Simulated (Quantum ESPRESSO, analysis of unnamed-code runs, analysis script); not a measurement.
# How much does a low cutoff cost Hf_Al in Al2O3 (R-3c)? (Quantum ESPRESSO)

Aim: the levels and formation energies of Hf_Al in Al2O3 (R-3c), first at a low plane-wave cutoff, which gives cheap structures, then at a higher one. The model is a cell of 80 host atoms with 1 Al taken out and 1 Hf put in.

Program: Quantum ESPRESSO 7.5. Level of theory: two cutoffs on one cell. Results are calculated unless marked as measured.

### Step 1. The structure

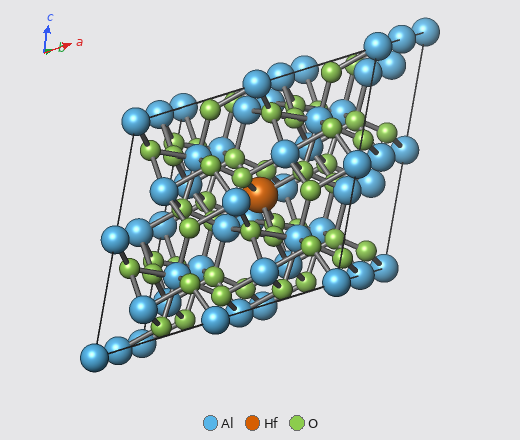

Start, viewed slightly off an axis; aluminium blue, hafnium orange, oxygen green. Bonds to atoms that aren't drawn are left out. Some periodic images of atoms are drawn too.

The cell holds 80 atoms: 31 Al, 1 Hf and 48 O. Cell: a = 10.292 Å, b = 10.292 Å, c = 10.292 Å, α = 55.4°, β = 55.4°, γ = 55.4°. It derives from Al2O3 (space group R-3c). Nearest the centre at fractional (0.426, 0.426, 0.426): Hf2 at 0.00 Å, O49 at 1.86 Å, O20 at 1.86 Å, O26 at 1.86 Å, O25 at 1.98 Å, O18 at 1.98 Å, O47 at 1.98 Å, Al1 at 2.66 Å.

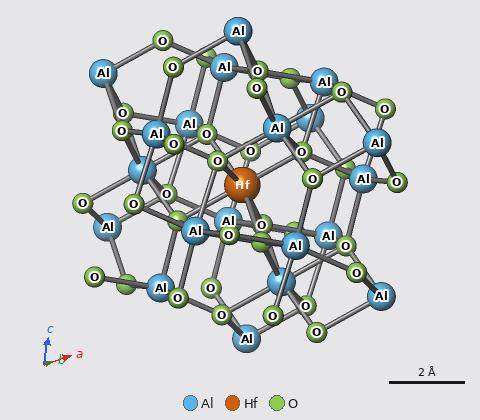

The atoms within 5 Å of the centre.

Structure file:

```xyz
80
Lattice="4.7800 2.7597 8.6863 -4.7800 2.7597 8.6863 0.0000 -5.5194 8.6863" Properties=species:S:1:pos:R:3 pbc="T T T"
Al    0.0000    0.0000    8.4414
Hf    0.0000    0.0000   11.1028
Al    0.0000    0.0000    1.9266
Al    0.0000    0.0000    4.5881
O     0.9290   -1.3799    5.4289
O     1.6595    0.1146    7.6005
O    -1.6595   -0.1146    5.4289
O     0.7305    1.4945    5.4289
O    -0.7305   -1.4945    7.6005
O    -0.9290    1.3799    7.6005
Al    0.0000   -2.7597   12.7845
Al    0.0000   -2.7597   15.4459
Al    0.0000   -2.7597    6.2698
Al    0.0000   -2.7597    8.9312
O     0.9290   -4.1396    9.7721
O     1.6595   -2.6451   11.9436
O    -1.6595   -2.8743    9.7721
O     0.7305   -1.2653    9.7721
O    -0.7305   -4.2542   11.9436
O    -0.9290   -1.3799   11.9436
Al   -2.3900    1.3799   12.7845
Al   -2.3900    1.3799   15.4459
Al   -2.3900    1.3799    6.2698
Al   -2.3900    1.3799    8.9312
O    -1.4610    0.0000    9.7721
O    -0.7305    1.4945   11.9436
O    -4.0495    1.2653    9.7721
O    -1.6595    2.8743    9.7721
O    -3.1205   -0.1146   11.9436
O    -3.3190    2.7597   11.9436
Al   -2.3900   -1.3799   17.1276
Al   -2.3900   -1.3799   19.7891
Al   -2.3900   -1.3799   10.6129
Al   -2.3900   -1.3799   13.2744
O    -1.4610   -2.7597   14.1152
O    -0.7305   -1.2653   16.2868
O    -4.0495   -1.4945   14.1152
O    -1.6595    0.1146   14.1152
O    -3.1205   -2.8743   16.2868
O    -3.3190    0.0000   16.2868
Al    2.3900    1.3799   12.7845
Al    2.3900    1.3799   15.4459
Al    2.3900    1.3799    6.2698
Al    2.3900    1.3799    8.9312
O     3.3190    0.0000    9.7721
O     4.0495    1.4945   11.9436
O     0.7305    1.2653    9.7721
O     3.1205    2.8743    9.7721
O     1.6595   -0.1146   11.9436
O     1.4610    2.7597   11.9436
Al    2.3900   -1.3799   17.1276
Al    2.3900   -1.3799   19.7891
Al    2.3900   -1.3799   10.6129
Al    2.3900   -1.3799   13.2744
O     3.3190   -2.7597   14.1152
O     4.0495   -1.2653   16.2868
O     0.7305   -1.4945   14.1152
O     3.1205    0.1146   14.1152
O     1.6595   -2.8743   16.2868
O     1.4610    0.0000   16.2868
Al    0.0000    2.7597   17.1276
Al    0.0000    2.7597   19.7891
Al    0.0000    2.7597   10.6129
Al    0.0000    2.7597   13.2744
O     0.9290    1.3799   14.1152
O     1.6595    2.8743   16.2868
O    -1.6595    2.6451   14.1152
O     0.7305    4.2542   14.1152
O    -0.7305    1.2653   16.2868
O    -0.9290    4.1396   16.2868
Al    0.0000    0.0000   21.4708
Al    0.0000    0.0000   24.1322
Al    0.0000    0.0000   14.9561
Al    0.0000    0.0000   17.6175
O     0.9290   -1.3799   18.4584
O     1.6595    0.1146   20.6299
O    -1.6595   -0.1146   18.4584
O     0.7305    1.4945   18.4584
O    -0.7305   -1.4945   20.6299
O    -0.9290    1.3799   20.6299
```

Known beforehand: the electronic dielectric constant, (3.30, 3.30, 3.26) along x, y and z, and the static one, (9.71, 9.71, 11.85) along x, y and z, from a response run on this crystal (DFPT, PBEsol, ph.x of Quantum ESPRESSO) at that run's own cell.

The cell's shortest repeat is 9.6 Å.

### Step 2. The charge states at 27 Ry

Each charge needs its own total energy at its own relaxed structure. The first state starts from small random displacements of the atoms near the defect, and the others from the structure of a charge already relaxed. A uniform background keeps charged cells neutral.

Method: Quantum ESPRESSO plane-wave DFT, PBEsol, GBRV 1.5 PBEsol potentials. One state in full; the table below says how the others differ.

The input, pw.in:

```
&CONTROL
  calculation = 'relax'
  prefix = 'pwscf'
  outdir = './tmp'
  pseudo_dir = './pseudo'
  tprnfor = .true.
  disk_io = 'low'
  nstep = 70
  forc_conv_thr = 0.0019
  etot_conv_thr = 0.0001
/
&SYSTEM
  ibrav = 0
  nat = 80
  ntyp = 3
  ecutwfc = 27
  ecutrho = 216
  nbnd = 200
  occupations = 'fixed'
  tot_charge = 1
  nosym = .true.
/
&ELECTRONS
  conv_thr = 8d-08
  electron_maxstep = 100
  mixing_beta = 0.5
/
&IONS
  ion_dynamics = 'bfgs'
/
ATOMIC_SPECIES
Al    26.9815 al_pbesol_v1.uspp.F.UPF
Hf   178.4900 hf_pbesol_v1.uspp.F.UPF
O     15.9990 o_pbesol_v1.2.uspp.F.UPF
CELL_PARAMETERS angstrom
   4.7799813494    2.7597235716    8.6862846280
  -4.7799813494    2.7597235716    8.6862846280
   0.0000000000   -5.5194471434    8.6862846280
ATOMIC_POSITIONS crystal
Al     0.3245869660    0.3178350681    0.3267237447
Hf     0.4219606995    0.4230810651    0.4296978110
[... 15 atom lines left out ...]
O      0.3735829297    0.2230590206    0.5234019143
[... 1 atom line left out ...]
O      0.2780066198    0.4692570379    0.6223042284
Al     0.3232891999    0.8225263829    0.3204607014
[... 3 atom lines left out ...]
O      0.2206605269    0.5316253007    0.3698151132
O      0.4772035460    0.6267698657    0.2740839726
[... 6 atom lines left out ...]
Al     0.0787334528    0.5710845229    0.5758638817
[... 13 atom lines left out ...]
O      0.5299209512    0.3689989864    0.2259548865
[... 1 atom line left out ...]
O      0.6265824529    0.2737518528    0.4698701215
[... 3 atom lines left out ...]
Al     0.5741491519    0.0787322425    0.5738202177
[... 9 atom lines left out ...]
Al     0.5753356076    0.5791850835    0.0702251452
[... 16 atom lines left out ...]
O      0.7778236584    0.9721763416    0.6250000000
K_POINTS crystal
1
0.25 0.25 0.25 1.0
```

The input, pp_potential.in:

```
&INPUTPP
  prefix = 'pwscf'
  outdir = './tmp'
  filplot = 'potential.dat'
  plot_num = 11
/
&PLOT
  nfile = 1
  filepp(1) = 'potential.dat'
  iflag = 3
  output_format = 6
  fileout = 'potential.cube'
/
```

Command:

```
$ OMP_NUM_THREADS=1 mpirun -n 4 pw.x -in pw.in > pw.out
$ OMP_NUM_THREADS=1 mpirun -n 4 pp.x -in pp_potential.in > pp_potential.out
```

The program printed:

```text
[shortened: banners, details of potentials and solvers, and blank lines are left out]
     one sub-group per band group will be used
     scalapack distributed-memory algorithm (size of sub-group:  2*  2 procs)
     bravais-lattice index     =            0
     lattice parameter (alat)  =      19.4482  a.u.
     unit-cell volume          =    4639.5269 (a.u.)^3
     number of atoms/cell      =           80
     number of atomic types    =            3
     number of electrons       =       392.00
     number of Kohn-Sham states=          200
     kinetic-energy cutoff     =      27.0000  Ry
     charge density cutoff     =     216.0000  Ry
     scf convergence threshold =      8.0E-08
     mixing beta               =       0.5000
     number of iterations used =            8  plain     mixing
     energy convergence thresh.=      1.0E-04
     force convergence thresh. =      1.9E-03
     Exchange-correlation= SLA  PW   PSX  PSC
                           (   1   4  10   8   0   0   0)
[...]
new trust radius        =       0.2632541036 bohr
[...]
ATOMIC_POSITIONS (crystal)
Al               0.3229250098        0.3182022077        0.3221949914
[...]
Self-consistent Calculation
[...]
k = 0.0000 0.0000 0.2962 ( 10941 PWs)   bands (ev):
   -52.0695 -21.1354 -21.1349 -21.0635 -11.3303 -10.8004 -10.3700 -10.3314
[...]
highest occupied, lowest unoccupied level (ev):     7.7556   13.5951
!    total energy              =   -1922.57283698 Ry
[...]
convergence has been achieved in   6 iterations
     Forces acting on atoms (cartesian axes, Ry/au):
     atom    1 type  1   force =     0.00049329   -0.00001465   -0.00014344
[...]
Total force =     0.005269     Total SCF correction =     0.000041
[...]
bfgs converged in  11 scf cycles and  10 bfgs steps
[...]
End of BFGS Geometry Optimization
     Final energy             =   -1922.5728369796 Ry
[...]
ATOMIC_POSITIONS (crystal)
Al               0.3219095929        0.3213923527        0.3215020335
[...]
JOB DONE.
```

Run time: 9 min. Hardware: 4 MPI ranks of Arm Neoverse V1, shared host; peak memory 2.1 GiB.

The runs, on 4 MPI ranks of Arm Neoverse V1, shared host:

| charge | moment held (μB) | k-points | occupations | outcome | force calls | largest force component (eV/Å) | time |
| --- | --- | --- | --- | --- | --- | --- | --- |
| +1 | no spin | one point at (¼, ¼, ¼) | fixed | converged | 11 | 0.029 | 9 min |
| 0 | 1 | one point at (¼, ¼, ¼) | fixed | converged | 11 | 0.022 | 19 min |

### Step 3. The charge states at 40 Ry

Each charge needs its own total energy at its own relaxed structure. These runs start from structures relaxed at a lower cutoff in the same cell. A uniform background keeps charged cells neutral.

Method: Quantum ESPRESSO plane-wave DFT, PBEsol, GBRV 1.5 PBEsol potentials. One state in full; the table below says how the others differ.

The input, pw.in:

```
&CONTROL
  calculation = 'relax'
  prefix = 'pwscf'
  outdir = './tmp'
  pseudo_dir = './pseudo'
  tprnfor = .true.
  disk_io = 'low'
  nstep = 70
  forc_conv_thr = 0.00097
  etot_conv_thr = 0.0001
/
&SYSTEM
  ibrav = 0
  nat = 80
  ntyp = 3
  ecutwfc = 40
  ecutrho = 324
  nbnd = 200
  occupations = 'fixed'
  tot_charge = 1
  nosym = .true.
/
&ELECTRONS
  conv_thr = 8d-08
  electron_maxstep = 100
  mixing_beta = 0.5
/
&IONS
  ion_dynamics = 'bfgs'
/
ATOMIC_SPECIES
Al    26.9815 al_pbesol_v1.uspp.F.UPF
Hf   178.4900 hf_pbesol_v1.uspp.F.UPF
O     15.9990 o_pbesol_v1.2.uspp.F.UPF
CELL_PARAMETERS angstrom
   4.7799813494    2.7597235716    8.6862846280
  -4.7799813494    2.7597235716    8.6862846280
   0.0000000000   -5.5194471434    8.6862846280
ATOMIC_POSITIONS crystal
Al     0.3219095929    0.3213923527    0.3215020335
Hf     0.4306874037    0.4298760542    0.4300578419
[... 15 atom lines left out ...]
O      0.3788182923    0.2127402000    0.5282529288
[... 1 atom line left out ...]
O      0.2639407380    0.4717280705    0.6430045662
[... 4 atom lines left out ...]
O      0.2133969505    0.5279926525    0.3783566117
O      0.4723281566    0.6429514444    0.2631312039
[... 2 atom lines left out ...]
O      0.1265910177    0.7749024103    0.4726585474
[... 3 atom lines left out ...]
Al     0.0622756203    0.5776699831    0.5790744555
[... 13 atom lines left out ...]
O      0.5287827411    0.3781773981    0.2128323788
[... 1 atom line left out ...]
O      0.6436733649    0.2630944462    0.4717817130
[... 3 atom lines left out ...]
Al     0.5797393839    0.0615204785    0.5776538279
[... 9 atom lines left out ...]
Al     0.5784010391    0.5790064906    0.0616386114
[... 16 atom lines left out ...]
O      0.7800865711    0.9681122693    0.6257689731
K_POINTS crystal
1
0.25 0.25 0.25 1.0
```

pp_potential.in is that of step 2.

The program printed:

```text
[shortened: banners, details of potentials and solvers, and blank lines are left out]
[banner, memory and clock lines left out]
     one sub-group per band group will be used
     bravais-lattice index     =            0
     lattice parameter (alat)  =      19.4482  a.u.
     unit-cell volume          =    4639.5269 (a.u.)^3
     number of atoms/cell      =           80
     number of atomic types    =            3
     number of electrons       =       392.00
     number of Kohn-Sham states=          200
     kinetic-energy cutoff     =      40.0000  Ry
     charge density cutoff     =     324.0000  Ry
     scf convergence threshold =      8.0E-08
     mixing beta               =       0.5000
     number of iterations used =            8  plain     mixing
     energy convergence thresh.=      1.0E-04
     force convergence thresh. =      9.7E-04
     Exchange-correlation= SLA  PW   PSX  PSC
                           (   1   4  10   8   0   0   0)
     nstep                     =           70
[...]
energy             new  =   -1923.8937752706 Ry
     new trust radius        =       0.0029571644 bohr
[...]
ATOMIC_POSITIONS (crystal)
Al               0.3219381078        0.3213662620        0.3215045781
[...]
Self-consistent Calculation
[...]
k = 0.0000 0.0000 0.2962 ( 19818 PWs)   bands (ev):
   -52.0556 -21.1285 -21.1284 -21.0551 -11.2841 -10.7519 -10.3179 -10.2808
[...]
highest occupied, lowest unoccupied level (ev):     7.7472   13.5992
!    total energy              =   -1923.89390116 Ry
[...]
convergence has been achieved in   6 iterations
     Forces acting on atoms (cartesian axes, Ry/au):
     atom    1 type  1   force =     0.00014838    0.00007616    0.00014170
[...]
Total force =     0.002636     Total SCF correction =     0.000028
[...]
bfgs converged in   3 scf cycles and   2 bfgs steps
[...]
End of BFGS Geometry Optimization
     Final energy             =   -1923.8939011561 Ry
[...]
ATOMIC_POSITIONS (crystal)
Al               0.3219839816        0.3213390716        0.3215109759
```

Wall time 4.3 min (4 MPI ranks); peak memory 3.5 GiB; 17 min of CPU time.

The runs, on 4 MPI ranks of Arm Neoverse V1, shared host:

| charge | moment held (μB) | k-points | occupations | outcome | force calls | largest force component (eV/Å) | time |
| --- | --- | --- | --- | --- | --- | --- | --- |
| +1 | no spin | one point at (¼, ¼, ¼) | fixed | converged | 3 | 0.018 | 4.3 min |
| 0 | 1 | one point at (¼, ¼, ¼) | fixed | converged | 3 | 0.014 | 8.9 min |

### Step 4. Corrections

A charged cell interacts with its periodic copies and the background. The energy of a point charge, screened by the host's static dielectric constant, removes the leading part. The potential at far atoms (Gaussian weight of 0.7 Å), less the host's and less the model's, gives a shift, which enters times the charge. Each cutoff has its own host run, band edges and elemental references.

The cutoff of 27 Ry, by state, in eV:

| charge | moment (μB) | energy over the host, electrons at the valence top | point-charge term | shift at far sites | its spread | correction |
| --- | --- | --- | --- | --- | --- | --- |
| +1 | 0 | -2069.30 | 0.227 | 0.244 | 0.071 | 0.471 |
| 0 | 1 | -2063.18 | 0.000 | 0.274 | 0.063 | 0.000 |

The cutoff of 40 Ry, by state, in eV:

| charge | moment (μB) | energy over the host, electrons at the valence top | point-charge term | shift at far sites | its spread | correction |
| --- | --- | --- | --- | --- | --- | --- |
| +1 | 0 | -2069.36 | 0.227 | 0.243 | 0.071 | 0.470 |
| 0 | 1 | -2063.23 | 0.000 | 0.273 | 0.064 | 0.000 |

### Step 5. Side by side

Gap and levels in eV, each from its own valence top; in brackets without the correction:

| cutoff | gap | (+1/0) |
| --- | --- | --- |
| 27 Ry | 5.941 | 5.646 (6.117) |
| 40 Ry | 5.988 | 5.658 (6.128) |

Formation energies in eV, Fermi level at the valence top, the exchanged atoms taken from or given to their elements:

| charge | 27 Ry | 40 Ry | difference |
| --- | --- | --- | --- |
| +1 | -2.603 | -2.609 | -0.006 |
| 0 | 3.043 | 3.049 | 0.006 |

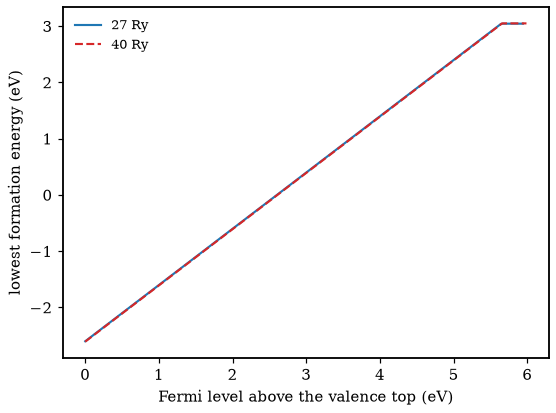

Lowest formation energy against the Fermi level, by cutoff.

### Step 6. What came out

| Property | Result |
| --- | --- |
| difference in the gap | 0.047 eV |
| largest difference in a level | 0.012 eV |
| largest difference in a formation energy | 0.006 eV |

**Reading.** The corrected levels differ by at most 0.012 eV, the gaps by 0.047 eV and the formation energies by 0.006 eV. The cutoff of 27 Ry gives (+1/0) at 5.65 eV from the valence top, in doubt (see the remarks), in a gap of 5.94 eV (charges 0 to +1 were run). The cutoff of 40 Ry gives (+1/0) at 5.66 eV from the valence top, in doubt (see the remarks), in a gap of 5.99 eV (charges 0 to +1 were run). From the first structures the second relaxations gained at most 0.002 eV. The remarks that follow take the numbers of the cutoff of 40 Ry. (+1/0) stands at 5.66 eV corrected and at 5.85 eV with the shift of the neutral cell alone; the second value is within 0.25 eV of a band edge or past it. The correction assumes a bound carrier. Under Al-rich conditions the lowest formation energy of the charges run is negative for Fermi levels from 0.00 to 2.61 eV. Under O-rich conditions the lowest formation energy of the charges run is negative for Fermi levels from 0.00 to 5.99 eV. The foreign element is taken from its own standard phase; compounds that it forms with the host's elements would lower its chemical potential, for oxides and fluorides by several eV, and raise these energies as much, so the negative values may come from the reference alone. Where the chemical potentials rest on the O2 molecule, as in the limit rich in that element, it is taken at 0 K, with no correction of the binding and no zero-point energy. Core time for the states listed: 1.9 h with the cutoff of 27 Ry, the first from displaced ideal sites and the others chained to it, 53 min with the cutoff of 40 Ry from relaxed ones, on shared hosts. Two cutoffs alone don't show that the higher one is converged. Limits: one k-point off the zone centre stands for the whole zone; PBEsol makes the gap too small and tends to spread out bound carriers; spin–orbit coupling, which can matter with heavy atoms, is left out.

[Logs are printed without paths, hosts, clocks, repeated set-up lines and the standing remarks that a program may print on its own settings, such as how far it seeks lower states.]

[Hosts, paths, dates, database ids (printed as entryN), source tags and the programs' standing remarks are cut or masked in the printed files.]

[Where a table of states has a column of steps, it counts the stored structures, which are thinned; the runs took as many ionic steps or more.]

[For some hosts the program warned that the k-mesh of the response run may be too coarse for force constants and the static dielectric constant; such warnings are not shown here.]
